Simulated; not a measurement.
**Single-point calculation, with input and output: Ta**

System: Ta (Fm-3m, 1 atom in the cell).
Method: DFT, PBEsol, plane waves, PAW, no spin polarisation.

The structure derives from an entry of the Crystallography Open Database.

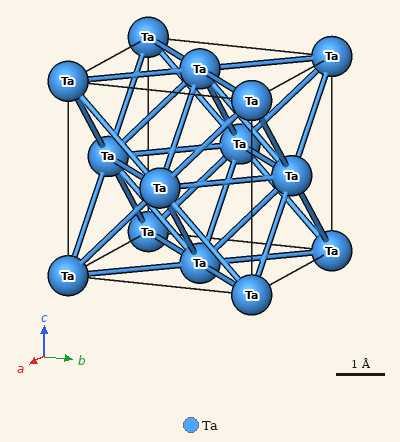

**Figure 1.** The structure as given in the input (ball-and-stick view of the cell 4 times as large as that of the calculation, set on its symmetry axes, seen slightly off an axis). An atom can appear more than once, as a periodic image.

## Input
```yaml
crystal:
  lattice:
    - [4.1755904672, 0.0, 0.0]
    - [-2.0877952336, 4.6684520654, 0.0]
    - [0.0, -2.8010712393, 0.9336904131]
  atoms:
    - { symbol: Ta, position: [0.0, 0.0, 0.0] }
basis:
  xc_grid: 2
kpoints:
  mp_grid: { grid: [9, 8, 36] }
hamiltonian:
  xc: pbesol
scf:
  occupations: { method: gaussian, width: 0.1 }
output:
  forces: true
  eigenvalues: true
  stress: true
accuracy: low
```

Machine: 2 threads of Intel Xeon (Sapphire Rapids), 32 GiB of memory available, shared host.

Command:
```bash
dft run input.yaml --threads 2 --pin off --max-ram 5120MiB --backend cpu --events-out ev --progress --plain --runs-dir out
```

## Log
```
Warning: crystal.symmetry: narrowed to the stabiliser of the k-point mesh — unitary ops 48 → 2; excluded 46 operations that carry a point of the 9×8×36 mesh (shift [0, 0, 0]) off the mesh (the run samples exactly the mesh kpoints.mp_grid names, as under crystal.symmetry.detect: false, and its converged state has the mesh's symmetry, not the crystal's; ε∞, the Born charges and the force constants of a linear response (`dielectric:` by the response, `phonons.method: dfpt`) are averaged over those of the crystal's operations that the state keeps within a tolerance, where `mesh_tensors`, `unaveraged_element` or `gamma_mean_max_change_ev_ang2` stands beside them; a row that `dielectric.field_direction` solves alone is averaged likewise, with nothing beside; a Γ-centred mesh of equal divisions is mapped onto itself by every operation and keeps the whole group, as does a half-shifted one under kpoints.further_shifts: images)
basis.fft_grid_basis auto: the FFT boxes are laid along the combinations [[1, 2, 3], [0, 1, 2], [0, 0, 1]] of the cell's own vectors, 2.953, 2.953 and 2.953 Å long. The dense box has 36×24×20 points. Along the cell's own vectors, as sized, it would have 30×36×20, 1.25 times as many. basis.fft_grid_basis: typed keeps the cell's own vectors: state it where this run's energies or levels are differenced outside the engine with another run's, or held beside a run that keeps those vectors.
Engine: dft, x86_64-unknown-linux-gnu
Pseudopotentials: kind: paw
Pseudopotential: Ta, paw, valence charge 13, recommended cutoff 420 eV (normal), Ta.paw
Functional definition: PBEsol
  exchange = pbesol_x
  correlation = pbesol_c
Crystal: 1 atoms, lattice volume = 18.201 Å³
Basis set: ecut = 420 eV, 339 PW (Γ), FFT grids on a1+2a2+3a3, a2+2a3, a3, exchange–correlation on 72×48×40 points (8 copies of the dense FFT grid, shifted against one another)
Bands: 11, of which v1, the nominal top of the filled ones, is band 7 counted from 1 (6 counted from 0)
Symmetry: 2 space group operations
k-points: 1298 of 2592
Non-local potential: Ta, projectors of the file, l = 0: 3, l = 1: 2, l = 2: 2, l = 3: 1
PAW form: soft (Blöchl's): semilocal exchange-correlation on the pseudo side does not see the compensation charge
PAW frozen core: Ta, regenerated for the run's functional, and the local potential with it (the file was generated under x = pbe(κ = 0.804, μ = 0.2195149727645171), c = pbe(β = 0.06672455060314922))
PAW one-centre angular grid: Ta, 590 points (default); XC on 64 Gauss nodes
Initial density: superposition of atomic densities (neutral atoms: chi_scale 0, normalization atom), corrected by the library's trained network
Initial wavefunctions: pseudopotential atomic-orbital guess
Functional: x = pbesol(κ = 0.804, μ = 0.12345679012345678), c = pbesol(β = 0.046)
SCF iter   1: F=—  HF=-9806.236295 eV  |F-HF|=—  |Δ(HF+E_count)|=         —  Δρ=2.60e-3  dr2=4.59e-4  ethr=1.77e-3  ⟨swp⟩=5.2  Hψ=80295  notcnv=0
preconditioner: auto → none  [metal: Δε(μ)=0.009 eV  Ē_g=8.077 eV  σ=0.100 eV  W_gap=0.05  n_scr=0 (ndim 8)  ℏωp=19.5 eV  f_vac=0.000  D(μ)=1.19/eV (n_scr^D=14)]
SCF iter   2: F=—  HF=-9806.236215 eV  |F-HF|=—  |Δ(HF+E_count)|=   8.05e-5  Δρ=1.34e-3  dr2=1.01e-4  ethr=3.53e-6  ⟨swp⟩=2.3  Hψ=31619  notcnv=0  defer=1
SCF iter   3: F=—  HF=-9806.236266 eV  |F-HF|=—  |Δ(HF+E_count)|=   5.08e-5  Δρ=1.55e-4  dr2=1.47e-6  ethr=7.77e-7  ⟨swp⟩=1.6  Hψ=16029  notcnv=0  defer=1
SCF iter   4: F=—  HF=-9806.236265 eV  |F-HF|=—  |Δ(HF+E_count)|=   6.47e-7  Δρ=5.10e-5  dr2=1.33e-7  ethr=1.13e-8  ⟨swp⟩=2.3  Hψ=22428  notcnv=0  defer=1
iter 5 did not close the SCF: its close was put off for the readings that it lacked (scf_convergence_deferred on its scf_iter line)
SCF iter   5: F=-9806.236265 eV  HF=-9806.236265 eV  |F-HF|=3.02e-9  |Δ(HF+E_count)|=   1.45e-8  Δρ=5.96e-6  dr2=5.45e-9  ethr=1.02e-9  ⟨swp⟩=2.0  Hψ=22387  notcnv=0  defer=1
SCF iter   6: F=-9806.236265 eV  HF=-9806.236265 eV  |F-HF|=1.40e-10  |Δ(HF+E_count)|=   1.32e-9  Δρ=2.10e-6  dr2=2.82e-10  ethr=4.19e-11  ⟨swp⟩=2.7  Hψ=51726  notcnv=0
SCF 1 converged in 6 iterations: F = -9806.236265 eV  dr2 = 2.82e-10
  greatest PAW one-centre occupation: 1.000 electrons in one spin orbital (limit 2), on the Ta atom at site 0 (counted from 0), in its partial waves of l = 0
SCF converged after 6 iterations
Free energy (F): -9806.236265 eV
Harris-Foulkes:  -9806.236265 eV  (|F-HF|=1.40e-10)
Internal energy: -9806.230322 eV  (E = F + TS)
E sigma→0 (E₀):  -9806.233293 eV
Entropy (-TS):   -0.005943 eV (-5.943 meV/atom)
Fermi energy:    18.627086 eV
--- Per-component energies (eV) ---
  E_band       = -108.087334
  E_kinetic    = 365.833399
  E_local      = -555.844613  (includes V_loc(G=0)·N_el)
  E_nonlocal   = 17.181228
  E_hartree    = 191.619339
  E_xc         = -216.822927
  E_vxc        = -203.590148  (∫ρ·V_xc dr)
  E_paw        = -8272.378486  (= ΣΔE_a)
  E_vpaw       = -114.906013  (= ΣTr[D̂ρ^β])
  E_aug_tail   = 0.000173  (compensation charges beyond the density's cutoff)
  E_ewald      = -1336.032081
  E_core_change = 0.213646  (= ΣΔE_core)
  E_smearing   = -0.005943  (= −TS)
  E_closure    = 0.000000  (closes the sum)
  Σ components = -9806.236265   (vs F -9806.236265, Δ=0.00e0)
--- Forces (eV/Å), atoms counted from 1 ---
  atom   1  Ta     0.00000000     0.00000000     0.00000000
  max |Σ_I F_I| component: 0.00e0 eV/Å
--- Stress (GPa, compression-positive) ---
        0.223953      -0.045443       0.008392
       -0.045443       0.030203       0.104256
        0.008392       0.104256       0.074453
  P = ⅓ Tr σ = 0.1095 GPa (1.095 kbar)
--- Band table (eV; the first three rows and the last of 1298) ---
  k-point 0: bands = ["-48.8328", "-14.7960", "-14.7958", "-14.7942", "10.3767", "19.0523", "19.0527", "19.0533", "22.1739", "22.1743", "30.8857"]
  k-point 1: bands = ["-48.8277", "-14.8490", "-14.8116", "-14.8019", "10.5906", "18.8435", "19.1615", "19.1773", "21.9373", "22.2017", "31.3306"]
  k-point 2: bands = ["-48.8134", "-14.9937", "-14.8583", "-14.8240", "11.2028", "18.3267", "19.4687", "19.4848", "21.3506", "22.3387", "32.5222"]
  k-point 1297: bands = ["-48.7718", "-15.3514", "-14.9768", "-14.9433", "13.0032", "17.1260", "19.2036", "20.4262", "21.2544", "23.2428", "33.2913"]
```

## Summary

- outcome: converged
- space group (tolerance 0.01 Å): Fm-3m (225)
- electrons treated: 13
- free energy: −9806.2363 eV
- Fermi energy: 18.627 eV
- gap on the k-point mesh: none (metallic)
- pressure: 0.11 GPa
- largest force (length of the vector): under 0.001 eV/Å
- wall time: 6.3 s (CPU time 12 s)
- peak memory: 0.59 GiB

## Remarks

Settings chosen away from the usual ones: accuracy set to low; basis.xc_grid set to 2; basis.ecutwfc removed. These settings are looser than, or depart from, a standard set-up, so the numbers are not reference values for this system. The program warns: the k-point mesh lowers the symmetry that the run can use. The input asks for low accuracy. Spin–orbit coupling is left out, which matters for Ta.
